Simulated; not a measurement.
# Single-point calculation, with input and output: YHg

YHg (Pm-3m, 2 atoms in the cell), computed with DFT PBE, scalar-relativistic, plane waves, PAW, no spin polarisation.

The structure derives from an entry of the Crystallography Open Database. It belongs to a series of runs on one base structure; here: input drawn at random.

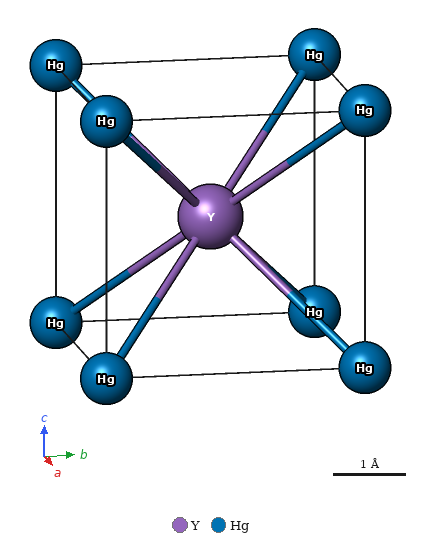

The input geometry (ball-and-stick view of the cell of the calculation, seen slightly off an axis). Near neighbours in the crystal (not all of them lie inside the picture): Y has 8 Hg at 3.19 Å; Hg has 8 Y at 3.19 Å.

Input file:
```yaml
crystal:
  lattice:
    - [3.682, 0.0, 0.0]
    - [0.0, 3.682, 0.0]
    - [0.0, 0.0, 3.682]
  atoms:
    - { symbol: "Y", position: [0.5, 0.5, 0.5] }
    - { symbol: Hg, position: [0.0, 0.0, 0.0] }
basis: {}
kpoints:
  mp_grid: { grid: [4, 4, 4] }
  band_path: { path: [[0, 0, 0], [0.5, 0, 0], [0.5, 0.5, 0.5]], npoints: 8 }
hamiltonian:
  xc: pbe
scf:
  occupations: { method: gaussian, width: 0.1 }
  max_iter: 30
  convergence: { dr2_threshold: "1e-7 eV" }
output:
  forces: true
  stress: true
  eigenvalues: true
```

Hardware: 1 thread of an x86-64 CPU, shared host.

Launch command:
```bash
dft run input.yaml --threads 1 --pin off --max-ram 1331MiB --backend cpu --events-out ev --progress --plain --runs-dir out
```

The program's output:
```
Warning: output.stress: scf.convergence.dr2_threshold = 1e-7 eV (the SCF's general default) is looser than the 2e-10 eV advised for a printed stress (1e-10 eV for each atom of the cell: 2). What an SCF threshold leaves in a stress goes as its square root, and in the free energy as the threshold itself, and one threshold admits the most on a small cell: of the crystals measured, under no hybrid functional and no lock of the moments, on runs that ended without the residual-converged pass, on stresses that held no estimate of that error, the worst erred by over 100 MPa in a component at 1e-7 eV an atom and by under 5 at 1e-10. Set scf.convergence.dr2_threshold to 2e-10 eV or tighter. The threshold is an SCF's pass mark: one that does not reach it within its budget of iterations ends unconverged, or closes short of it on a stop that the run arms, and scf.convergence.dr2_threshold's page says what that costs each kind of run
Engine: dft, x86_64-unknown-linux-gnu
Pseudopotentials: kind: paw
Pseudopotential: Y, paw, valence charge 11, recommended cutoff 420 eV (normal), Y.paw
Pseudopotential: Hg, paw, valence charge 20, recommended cutoff 420 eV (normal), Hg.paw
Functional definition: PBE
  parameter kappa = 0.804
  parameter beta = 0.06672455060314922
  exchange = pbe_x(kappa = kappa, mu = beta*pi^2/3)
  correlation = pbe_c(beta = beta)
Crystal: 2 atoms, lattice volume = 49.917 Å³
Basis set: ecut = 420 eV, 949 PW (Γ), exchange–correlation on 50×50×50 points (8 copies of the dense FFT grid, shifted against one another)
Bands: 20, of which v1, the nominal top of the filled ones, is band 16 counted from 1 (15 counted from 0)
Symmetry: 48 space group operations
Space group: Pm-3m (ITA 221), of the structure as read, at distance tolerance 3.7e-5 Å
k-points: 10 of 64
Non-local potential: Y, projectors of the file, l = 0: 3, l = 1: 2, l = 2: 2, l = 3: 1
Non-local potential: Hg, projectors of the file, l = 0: 3, l = 1: 2, l = 2: 2, l = 3: 1
PAW form: soft (Blöchl's): semilocal exchange-correlation on the pseudo side does not see the compensation charge
PAW one-centre angular grid: Y, 590 points (default); XC on 64 Gauss nodes
PAW one-centre angular grid: Hg, 590 points (default); XC on 64 Gauss nodes
Initial density: superposition of atomic densities (neutral atoms: chi_scale 0, normalization atom), corrected by the library's trained network
Initial wavefunctions: pseudopotential atomic-orbital guess
Functional: x = pbe(κ = 0.804, μ = 0.2195149727645171), c = pbe(β = 0.06672455060314922)
SCF iter   1: F=—  HF=-17663.077659 eV  |F-HF|=—  |Δ(HF+E_count)|=         —  Δρ=1.49e-3  dr2=1.82e-3  ethr=1.77e-3  ⟨swp⟩=5.3  Hψ=802  notcnv=0
preconditioner: auto → Resta (q_TF=auto, 2.520 Å⁻¹)  ε∞=4.3  [insulator: Δε(μ)=0.143 eV  Ē_g=13.216 eV  σ=0.100 eV  W_gap=0.65  n_scr=18 (ndim 8)  ℏωp=24.1 eV  f_vac=0.000  D(μ)=2.98/eV (n_scr^D=26)  ε∞_Penn≈4.3]
SCF iter   2: F=—  HF=-17663.078261 eV  |F-HF|=—  |Δ(HF+E_count)|=   6.02e-4  Δρ=6.33e-4  dr2=2.32e-4  ethr=5.86e-6  ⟨swp⟩=2.3  Hψ=387  notcnv=0
SCF iter   3: F=—  HF=-17663.078253 eV  |F-HF|=—  |Δ(HF+E_count)|=   7.90e-6  Δρ=2.41e-4  dr2=2.11e-5  ethr=7.49e-7  ⟨swp⟩=2.0  Hψ=292  notcnv=0
SCF iter   4: F=—  HF=-17663.078231 eV  |F-HF|=—  |Δ(HF+E_count)|=   2.22e-5  Δρ=6.25e-5  dr2=1.91e-6  ethr=6.81e-8  ⟨swp⟩=2.0  Hψ=224  notcnv=0
iter 5 did not close the SCF: its close was put off for the readings that it lacked (scf_convergence_deferred on its scf_iter line)
SCF iter   5: F=-17663.078232 eV  HF=-17663.078232 eV  |F-HF|=1.71e-8  |Δ(HF+E_count)|=   5.65e-7  Δρ=1.01e-5  dr2=4.19e-8  ethr=6.17e-9  ⟨swp⟩=2.6  Hψ=307  notcnv=0
SCF iter   6: F=-17663.078232 eV  HF=-17663.078232 eV  |F-HF|=2.51e-10  |Δ(HF+E_count)|=   2.12e-8  Δρ=1.05e-6  dr2=3.60e-10  ethr=1.35e-10  ⟨swp⟩=2.3  Hψ=715  notcnv=0
SCF 1 converged in 6 iterations: F = -17663.078232 eV  dr2 = 3.60e-10
  greatest PAW one-centre occupation: 1.000 electrons in one spin orbital (limit 2), on the Hg atom at site 1 (counted from 0), in its partial waves of l = 0
```

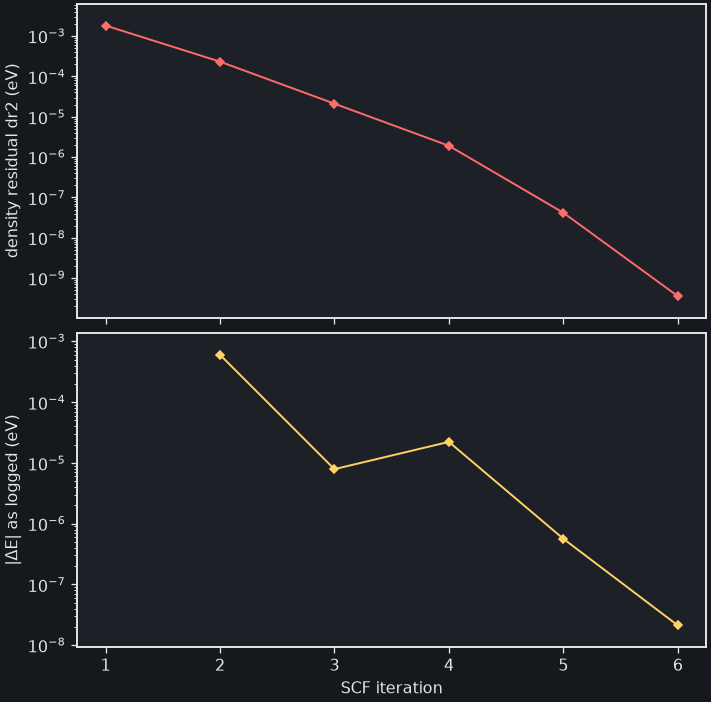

Convergence of the self-consistent field: density residual dr2 and size of the energy change against the SCF iteration. The residual falls at every step.

```
NSCF: frozen V_eff on 17 k-points
SCF converged after 6 iterations
Free energy (F): -17663.078232 eV
Harris-Foulkes:  -17663.078232 eV  (|F-HF|=2.51e-10)
Internal energy: -17663.063678 eV  (E = F + TS)
E sigma→0 (E₀):  -17663.070955 eV
Entropy (-TS):   -0.014553 eV (-7.277 meV/atom)
Fermi energy:    13.830816 eV
--- Per-component energies (eV) ---
  E_band       = -495.503195
  E_kinetic    = 910.125222
  E_local      = -3327.320124  (includes V_loc(G=0)·N_el)
  E_nonlocal   = 118.856817
  E_hartree    = 1379.545546
  E_xc         = -395.821132
  E_vxc        = -464.194920  (∫ρ·V_xc dr)
  E_paw        = -12767.929777  (= ΣΔE_a)
  E_vpaw       = -492.062970  (= ΣTr[D̂ρ^β])
  E_aug_tail   = 0.000922  (compensation charges beyond the density's cutoff)
  E_ewald      = -3580.521151
  E_smearing   = -0.014553  (= −TS)
  E_closure    = -0.000000  (closes the sum)
  Σ components = -17663.078232   (vs F -17663.078232, Δ=0.00e0)
--- Forces (eV/Å), atoms counted from 1 ---
  atom   1  Y      0.00000000     0.00000000     0.00000000
  atom   2  Hg    -0.00000000     0.00000000    -0.00000000
  max |Σ_I F_I| component: 1.12e-29 eV/Å
--- Stress (GPa, compression-positive) ---
        2.198643       0.000000       0.000000
        0.000000       2.198643       0.000000
        0.000000       0.000000       2.198643
  P = ⅓ Tr σ = 2.1986 GPa (21.986 kbar)
--- Band table (eV; the first three rows and the last of 10) ---
  k-point 0: bands = ["-101.5532", "-49.9601", "-49.9601", "-49.9601", "-29.1866", "-9.0816", "-9.0816", "-9.0816", "5.9442", "6.1265", "6.1265", "6.7099", "6.7099", "6.7099", "14.2064", "14.2064", "17.7593", "17.7593", "17.7593", "18.3628"]
  k-point 1: bands = ["-101.5532", "-49.9615", "-49.9601", "-49.9601", "-29.1782", "-9.2148", "-9.0728", "-9.0728", "6.2032", "6.3110", "6.6531", "6.6531", "6.7409", "6.9044", "13.1600", "14.0842", "15.7986", "15.7986", "17.1778", "17.6273"]
  k-point 2: bands = ["-101.5532", "-49.9628", "-49.9600", "-49.9600", "-29.1699", "-9.3438", "-9.0640", "-9.0640", "6.2827", "6.5168", "6.5985", "6.5985", "6.7724", "8.9281", "10.3087", "13.9548", "14.9734", "14.9734", "17.4969", "18.7427"]
  k-point 9: bands = ["-101.5531", "-49.9624", "-49.9624", "-49.9624", "-29.1392", "-9.2749", "-9.2749", "-9.2749", "6.3876", "6.3876", "6.3876", "7.1254", "7.1254", "11.9355", "11.9355", "11.9355", "12.0177", "18.8408", "18.8408", "19.3359"]
```

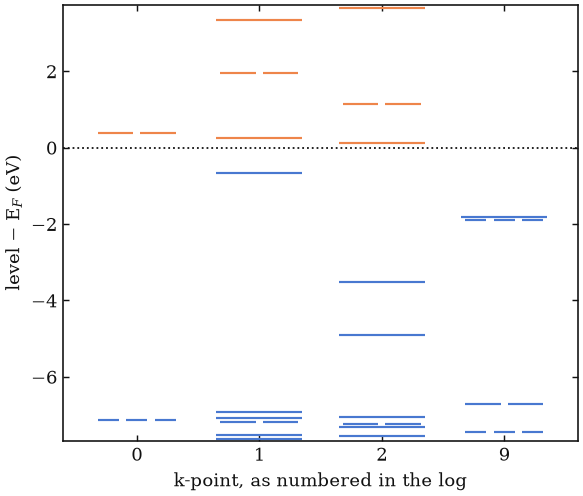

Kohn–Sham levels near the Fermi level (dotted) at the few k-points that the log prints; levels within 0.02 eV of each other stand side by side. The system is metallic on the full mesh.

Summary:

```csv
quantity,value
outcome,converged
space group (tolerance 0.01 Å),Pm-3m (221)
electrons treated,31
free energy,−17663.0782 eV
Fermi energy,13.831 eV
gap on the k-point mesh,none (metallic)
pressure,2.20 GPa
largest force (length of the vector),under 0.001 eV/Å
wall time,2.6 s
peak memory,0.3 GiB
```

Notes:

Warnings of the run: the SCF threshold is looser than advised for the printed stress. Spin–orbit coupling is left out, which matters for Hg.
